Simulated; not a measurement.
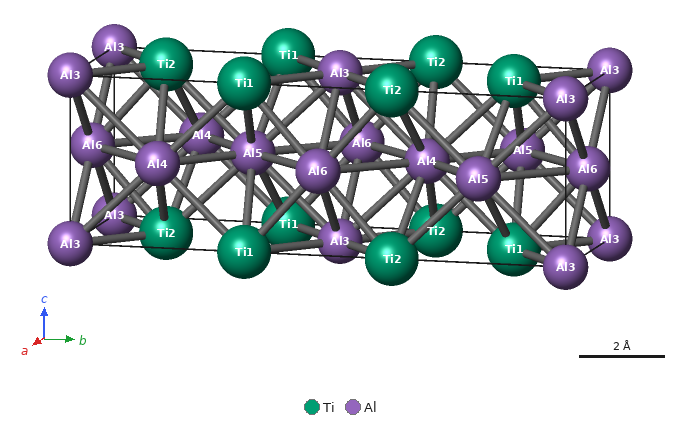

**Figure 1.** The starting structure (ball-and-stick view of the cell 2 times as large as that of the calculation, set on its symmetry axes, seen slightly off an axis; atoms are numbered from 1 in the order of the input).

**Geometry relaxation of TiAl$_{2}$ (part 1 of 2)**

TiAl$_{2}$ (Cmmm, 6 atoms in the cell), computed with DFT PBEsol, scalar-relativistic, plane waves, PAW, no spin polarisation.

The structure derives from an entry of the Crystallography Open Database. It belongs to a series of runs on one base structure; here: the database's cell, atoms relaxed. Figures and captions count atoms from 1; the log counts them from 0 in places.

## Input file
```yaml
crystal:
  lattice:
    - [1.97955, -6.0472, 0.0]
    - [1.97955, 6.0472, 0.0]
    - [0.0, 0.0, 4.0315]
  atoms:
    - { symbol: Ti, position: [0.649, 0.351, 0.0] }
    - { symbol: Ti, position: [0.351, 0.649, 0.0] }
    - { symbol: Al, position: [0.0, 0.0, 0.0] }
    - { symbol: Al, position: [0.824, 0.176, 0.5] }
    - { symbol: Al, position: [0.176, 0.824, 0.5] }
    - { symbol: Al, position: [0.5, 0.5, 0.5] }
basis:
  ecutwfc: 420
kpoints:
  mp_grid: { grid: [10, 10, 10] }
hamiltonian:
  xc: pbesol
scf:
  occupations: { method: gaussian, width: 0.1 }
output:
  forces: true
  stress: true
  eigenvalues: true
relax:
  adjacent_minimum: "off"
  f_tol: 0.01
  max_steps: 40
```

Launched with:
```bash
dft run input.yaml --threads 1 --pin off --max-ram 2560MiB --backend cpu --events-out ev --progress --plain --runs-dir out
```

## What the program printed
```
Warning: output.stress: scf.convergence.dr2_threshold = 1e-7 eV (the SCF's general default) is looser than the 6e-10 eV advised for a printed stress (1e-10 eV for each atom of the cell: 6). What an SCF threshold leaves in a stress goes as its square root, and in the free energy as the threshold itself, and one threshold admits the most on a small cell: of the crystals measured, under no hybrid functional and no lock of the moments, on runs that ended without the residual-converged pass, on stresses that held no estimate of that error, the worst erred by over 100 MPa in a component at 1e-7 eV an atom and by under 5 at 1e-10. Every solve of this run answers to scf.convergence.dr2_threshold, and the tensor of one is reported: a single SCF on the reported geometry and on this run's grids (its basis.xc_grid and basis.ecutrho_ratio typed), with scf.convergence.dr2_threshold at 6e-10 eV or tighter, prints it and tightens no other solve. Else set scf.convergence.dr2_threshold to 6e-10 eV or tighter. The threshold is an SCF's pass mark: one that does not reach it within its budget of iterations ends unconverged, or closes short of it on a stop that the run arms, and scf.convergence.dr2_threshold's page says what that costs each kind of run
Engine: dft, aarch64-unknown-linux-gnu
Pseudopotentials: kind: paw
Pseudopotential: Ti, paw, valence charge 12, recommended cutoff 420 eV (normal), Ti.paw
Pseudopotential: Al, paw, valence charge 3, recommended cutoff 420 eV (normal), Al.paw
Functional definition: PBEsol
  exchange = pbesol_x
  correlation = pbesol_c
Crystal: 6 atoms, lattice volume = 96.520 Å³
Basis set: ecut = 420 eV, 1899 PW (Γ), exchange–correlation on 90×90×54 points (8 copies of the dense FFT grid, shifted against one another)
Bands: 24, of which v1, the nominal top of the filled ones, is band 18 counted from 1 (17 counted from 0)
Symmetry: 8 space group operations
Space group: Cmmm (ITA 65), of the structure as read, at distance tolerance 4.6e-5 Å
k-points: 186 of 1000
Non-local potential: Ti, projectors of the file, l = 0: 3, l = 1: 2, l = 2: 3, l = 3: 1
Non-local potential: Al, projectors of the file, l = 0: 2, l = 1: 2, l = 2: 1
PAW form: soft (Blöchl's): semilocal exchange-correlation on the pseudo side does not see the compensation charge
PAW frozen core: Ti, regenerated for the run's functional, and the local potential with it (the file was generated under x = pbe(κ = 0.804, μ = 0.2195149727645171), c = pbe(β = 0.06672455060314922))
PAW frozen core: Al, regenerated for the run's functional, and the local potential with it (the file was generated under x = pbe(κ = 0.804, μ = 0.2195149727645171), c = pbe(β = 0.06672455060314922))
PAW one-centre angular grid: Ti, 590 points (default); XC on 64 Gauss nodes
PAW one-centre angular grid: Al, 110 points (default); XC on 64 Gauss nodes
Initial density: superposition of atomic densities (neutral atoms: chi_scale 0, normalization atom), corrected by the library's trained network
Initial wavefunctions: pseudopotential atomic-orbital guess
Functional: x = pbesol(κ = 0.804, μ = 0.12345679012345678), c = pbesol(β = 0.046)
SCF iter   1: F=—  HF=-7048.484661 eV  |F-HF|=—  |Δ(HF+E_count)|=         —  Δρ=4.40e-3  dr2=1.26e-2  ethr=1.77e-3  ⟨swp⟩=6.1  Hψ=22591  notcnv=0
preconditioner: auto → Kerker (q_TF=auto, 2.315 Å⁻¹)  [metal: Δε(μ)=0.009 eV  Ē_g=4.707 eV  σ=0.100 eV  W_gap=0.05  n_scr=26 (ndim 8)  ℏωp=16.9 eV  f_vac=0.000  D(μ)=2.37/eV (n_scr^D=14)]
SCF iter   2: F=—  HF=-7048.481652 eV  |F-HF|=—  |Δ(HF+E_count)|=   3.01e-3  Δρ=1.93e-3  dr2=3.13e-3  ethr=3.51e-5  ⟨swp⟩=2.8  Hψ=9140  notcnv=0  defer=67
SCF iter   3: F=—  HF=-7048.481092 eV  |F-HF|=—  |Δ(HF+E_count)|=   5.60e-4  Δρ=5.30e-4  dr2=4.33e-4  ethr=8.70e-6  ⟨swp⟩=2.7  Hψ=6698  notcnv=0  defer=67
SCF iter   4: F=—  HF=-7048.481148 eV  |F-HF|=—  |Δ(HF+E_count)|=   5.56e-5  Δρ=5.36e-5  dr2=4.61e-6  ethr=1.20e-6  ⟨swp⟩=2.0  Hψ=5765  notcnv=0  defer=67
iter 5 did not close the SCF: its close was put off for the readings that it lacked (scf_convergence_deferred on its scf_iter line)
SCF iter   5: F=-7048.481147 eV  HF=-7048.481147 eV  |F-HF|=9.87e-8  |Δ(HF+E_count)|=   5.55e-7  Δρ=1.74e-5  dr2=2.70e-7  ethr=1.28e-8  ⟨swp⟩=2.0  Hψ=6033  notcnv=0  defer=67
SCF iter   6: F=-7048.481147 eV  HF=-7048.481147 eV  |F-HF|=8.29e-9  |Δ(HF+E_count)|=   3.66e-8  Δρ=3.49e-6  dr2=1.35e-8  ethr=7.50e-10  ⟨swp⟩=5.8  Hψ=16425  notcnv=0
SCF 1 converged in 6 iterations: F = -7048.481147 eV  dr2 = 1.35e-8
  greatest PAW one-centre occupation: 0.999 electrons in one spin orbital (limit 2), on the Ti atom at site 1 (counted from 0), in its partial waves of l = 0
relax step   1: F+E_penalty+E_count = -7048.48114691 eV  Δ(F+E_penalty+E_count) = +0.000e0 eV  max|allowed force component| = 8.591e-1 eV/Å  Δτ_max = 0.0000 Å  (6 SCF iters, dr2 threshold 2.50e-6 eV, accepted)
Initial density: handed on by an earlier stage of this run
Initial wavefunctions: those handed on with the density
iter 1 solved again at ethr=1.53e-3 eV; its pass at ethr=3.10e-3 eV (dr2=5.52e-1 eV) is discarded
SCF iter   1: F=—  HF=-7048.645984 eV  |F-HF|=—  |Δ(HF+E_count)|=         —  Δρ=1.47e-2  dr2=5.54e-1  ethr=1.53e-3  ⟨swp⟩=1.0  Hψ=21093  notcnv=0  defer=78
preconditioner: auto → Kerker (q_TF=auto, 2.315 Å⁻¹)  [metal: Δε(μ)=0.001 eV  Ē_g=4.661 eV  σ=0.100 eV  W_gap=0.01  n_scr=26 (ndim 8)  ℏωp=16.9 eV  f_vac=0.000  D(μ)=2.98/eV (n_scr^D=26)]
SCF iter   2: F=—  HF=-7048.574058 eV  |F-HF|=—  |Δ(HF+E_count)|=   7.19e-2  Δρ=7.83e-3  dr2=2.02e-1  ethr=1.53e-3  ⟨swp⟩=1.3  Hψ=4330  notcnv=0  defer=82
SCF iter   3: F=—  HF=-7048.531467 eV  |F-HF|=—  |Δ(HF+E_count)|=   4.26e-2  Δρ=1.20e-3  dr2=4.04e-3  ethr=5.60e-4  ⟨swp⟩=2.1  Hψ=6521  notcnv=0  defer=103
SCF iter   4: F=—  HF=-7048.530614 eV  |F-HF|=—  |Δ(HF+E_count)|=   8.53e-4  Δρ=4.65e-4  dr2=2.13e-4  ethr=1.12e-5  ⟨swp⟩=2.4  Hψ=7154  notcnv=0  defer=195
SCF iter   5: F=—  HF=-7048.530567 eV  |F-HF|=—  |Δ(HF+E_count)|=   4.70e-5  Δρ=1.18e-4  dr2=1.31e-5  ethr=5.93e-7  ⟨swp⟩=2.0  Hψ=5809  notcnv=0  defer=195
SCF iter   6: F=-7048.530564 eV  HF=-7048.530564 eV  |F-HF|=4.42e-7  |Δ(HF+E_count)|=   3.43e-6  Δρ=2.66e-5  dr2=7.61e-7  ethr=3.65e-8  ⟨swp⟩=7.7  Hψ=17612  notcnv=0
SCF 2 converged in 6 iterations: F = -7048.530564 eV  dr2 = 7.61e-7
relax step   2: F+E_penalty+E_count = -7048.53056351 eV  Δ(F+E_penalty+E_count) = -4.942e-2 eV  max|allowed force component| = 5.815e-1 eV/Å  Δτ_max = 0.1384 Å  (6 SCF iters, dr2 threshold 4.61e-5 eV, accepted)
SCF iter   1: F=—  HF=-7048.582928 eV  |F-HF|=—  |Δ(HF+E_count)|=         —  Δρ=6.59e-3  dr2=1.12e-1  ethr=2.54e-3  ⟨swp⟩=3.1  Hψ=10928  notcnv=0  defer=200
preconditioner: auto → Kerker (q_TF=auto, 2.315 Å⁻¹)  [metal: Δε(μ)=0.017 eV  Ē_g=4.717 eV  σ=0.100 eV  W_gap=0.09  n_scr=26 (ndim 8)  ℏωp=16.9 eV  f_vac=0.000  D(μ)=2.64/eV (n_scr^D=18)]
SCF iter   2: F=—  HF=-7048.569161 eV  |F-HF|=—  |Δ(HF+E_count)|=   1.38e-2  Δρ=3.47e-3  dr2=4.10e-2  ethr=3.11e-4  ⟨swp⟩=1.0  Hψ=5958  notcnv=0  defer=197
SCF iter   3: F=—  HF=-7048.560908 eV  |F-HF|=—  |Δ(HF+E_count)|=   8.25e-3  Δρ=5.13e-4  dr2=8.51e-4  ethr=1.14e-4  ⟨swp⟩=2.0  Hψ=5573  notcnv=0  defer=197
SCF iter   4: F=—  HF=-7048.560838 eV  |F-HF|=—  |Δ(HF+E_count)|=   7.08e-5  Δρ=1.83e-4  dr2=2.91e-5  ethr=2.36e-6  ⟨swp⟩=2.0  Hψ=5917  notcnv=0  defer=197
iter 5 did not close the SCF: its close was put off for the readings that it lacked (scf_convergence_deferred on its scf_iter line)
SCF iter   5: F=-7048.560830 eV  HF=-7048.560832 eV  |F-HF|=2.09e-6  |Δ(HF+E_count)|=   5.43e-6  Δρ=4.61e-5  dr2=2.67e-6  ethr=8.09e-8  ⟨swp⟩=2.0  Hψ=5806  notcnv=0  defer=197
SCF iter   6: F=-7048.560831 eV  HF=-7048.560832 eV  |F-HF|=7.60e-8  |Δ(HF+E_count)|=   5.81e-7  Δρ=1.08e-5  dr2=1.21e-7  ethr=7.41e-9  ⟨swp⟩=6.9  Hψ=17527  notcnv=0
SCF 3 converged in 6 iterations: F = -7048.560831 eV  dr2 = 1.21e-7
relax step   3: F+E_penalty+E_count = -7048.56083149 eV  Δ(F+E_penalty+E_count) = -3.027e-2 eV  max|allowed force component| = 5.103e-2 eV/Å  Δτ_max = 0.0574 Å  (6 SCF iters, dr2 threshold 2.11e-5 eV, accepted)
SCF iter   1: F=—  HF=-7048.561110 eV  |F-HF|=—  |Δ(HF+E_count)|=         —  Δρ=5.24e-4  dr2=6.00e-4  ethr=2.37e-5  ⟨swp⟩=2.0  Hψ=8453  notcnv=0  defer=34
preconditioner: auto → Kerker (q_TF=auto, 2.315 Å⁻¹)  [metal: Δε(μ)=0.003 eV  Ē_g=4.691 eV  σ=0.100 eV  W_gap=0.02  n_scr=26 (ndim 8)  ℏωp=16.9 eV  f_vac=0.000  D(μ)=2.67/eV (n_scr^D=18)]
SCF iter   2: F=—  HF=-7048.561036 eV  |F-HF|=—  |Δ(HF+E_count)|=   7.38e-5  Δρ=2.77e-4  dr2=2.24e-4  ethr=1.67e-6  ⟨swp⟩=1.0  Hψ=5952  notcnv=0  defer=33
SCF iter   3: F=—  HF=-7048.560990 eV  |F-HF|=—  |Δ(HF+E_count)|=   4.57e-5  Δρ=4.03e-5  dr2=4.63e-6  ethr=6.23e-7  ⟨swp⟩=2.0  Hψ=5560  notcnv=0  defer=33
SCF iter   4: F=—  HF=-7048.561096 eV  |F-HF|=—  |Δ(HF+E_count)|=   1.06e-4  Δρ=1.52e-5  dr2=1.90e-7  ethr=1.29e-8  ⟨swp⟩=2.0  Hψ=5964  notcnv=0  defer=33
iter 5 did not close the SCF: its close was put off for the readings that it lacked (scf_convergence_deferred on its scf_iter line)
SCF iter   5: F=-7048.561096 eV  HF=-7048.561096 eV  |F-HF|=1.37e-8  |Δ(HF+E_count)|=   3.38e-8  Δρ=3.86e-6  dr2=1.80e-8  ethr=5.29e-10  ⟨swp⟩=2.0  Hψ=5627  notcnv=0  defer=33
SCF iter   6: F=-7048.561096 eV  HF=-7048.561096 eV  |F-HF|=4.31e-10  |Δ(HF+E_count)|=   4.20e-9  Δρ=8.57e-7  dr2=7.68e-10  ethr=4.99e-11  ⟨swp⟩=5.3  Hψ=15613  notcnv=0
SCF 4 converged in 6 iterations: F = -7048.561096 eV  dr2 = 7.68e-10
relax step   4: F+E_penalty+E_count = -7048.56109589 eV  Δ(F+E_penalty+E_count) = -2.644e-4 eV  max|allowed force component| = 2.178e-3 eV/Å  Δτ_max = 0.0048 Å  (6 SCF iters, dr2 threshold 1.63e-7 eV, accepted)
iter 1 solved again at ethr=3.66e-12 eV; its pass at ethr=3.10e-3 eV (dr2=1.32e-9 eV) is discarded
SCF iter   1: F=—  HF=-7048.560987 eV  |F-HF|=—  |Δ(HF+E_count)|=         —  Δρ=1.54e-6  dr2=1.44e-9  ethr=3.66e-12  ⟨swp⟩=2.0  Hψ=14994  notcnv=0
preconditioner: auto → Kerker (q_TF=auto, 2.315 Å⁻¹)  [metal: Δε(μ)=0.004 eV  Ē_g=4.693 eV  σ=0.100 eV  W_gap=0.02  n_scr=26 (ndim 8)  ℏωp=16.9 eV  f_vac=0.000  D(μ)=2.67/eV (n_scr^D=18)]
SCF iter   2: F=—  HF=-7048.561096 eV  |F-HF|=—  |Δ(HF+E_count)|=   1.09e-4  Δρ=7.64e-7  dr2=5.28e-10  ethr=3.66e-12  ⟨swp⟩=1.2  Hψ=14191  notcnv=0
iter 3 did not close the SCF: its close was put off for the readings that it lacked (scf_convergence_deferred on its scf_iter line)
SCF iter   3: F=-7048.561096 eV  HF=-7048.561096 eV  |F-HF|=8.82e-11  |Δ(HF+E_count)|=  3.82e-11  Δρ=5.11e-7  dr2=2.55e-10  ethr=1.47e-12  ⟨swp⟩=1.0  Hψ=4261  notcnv=0
iter 4 did not close the SCF: its close was put off for the readings that it lacked (scf_convergence_deferred on its scf_iter line)
SCF iter   4: F=-7048.561096 eV  HF=-7048.561096 eV  |F-HF|=9.09e-13  |Δ(HF+E_count)|=  5.09e-11  Δρ=4.90e-8  dr2=2.65e-12  ethr=1.00e-12  ⟨swp⟩=2.4  Hψ=5727  notcnv=0
iter 5 did not close the SCF: its close was put off for the readings that it lacked (scf_convergence_deferred on its scf_iter line)
SCF iter   5: F=-7048.561096 eV  HF=-7048.561096 eV  |F-HF|=1.82e-12  |Δ(HF+E_count)|=  1.82e-12  Δρ=2.43e-8  dr2=3.04e-13  ethr=1.00e-12  ⟨swp⟩=1.0  Hψ=4261  notcnv=0
iter 6 did not close the SCF: its close was put off for the readings that it lacked (scf_convergence_deferred on its scf_iter line)
SCF iter   6: F=-7048.561096 eV  HF=-7048.561096 eV  |F-HF|=1.82e-12  |Δ(HF+E_count)|=    0.00e0  Δρ=7.17e-9  dr2=3.32e-14  ethr=1.00e-12  ⟨swp⟩=1.0  Hψ=4261  notcnv=0
SCF iter   7: F=-7048.561096 eV  HF=-7048.561096 eV  |F-HF|=0.00e0  |Δ(HF+E_count)|=  9.09e-13  Δρ=2.30e-9  dr2=4.27e-15  ethr=1.00e-12  ⟨swp⟩=1.0  Hψ=9469  notcnv=0
SCF 5 converged in 7 iterations: F = -7048.561096 eV  dr2 = 4.27e-15
relax step   5: F+E_penalty+E_count = -7048.56109589 eV  Δ(F+E_penalty+E_count) = -1.810e-10 eV  max|allowed force component| = 2.177e-3 eV/Å  Δτ_max = 0.0000 Å  (7 SCF iters, accepted)
```

Timing: the PBEsol relaxation behind this (6 atoms in its input) took 2.1 min of wall time on one thread of Arm Neoverse V2, with a peak memory of 0.61 GiB. The host was shared, and the program was a development build.
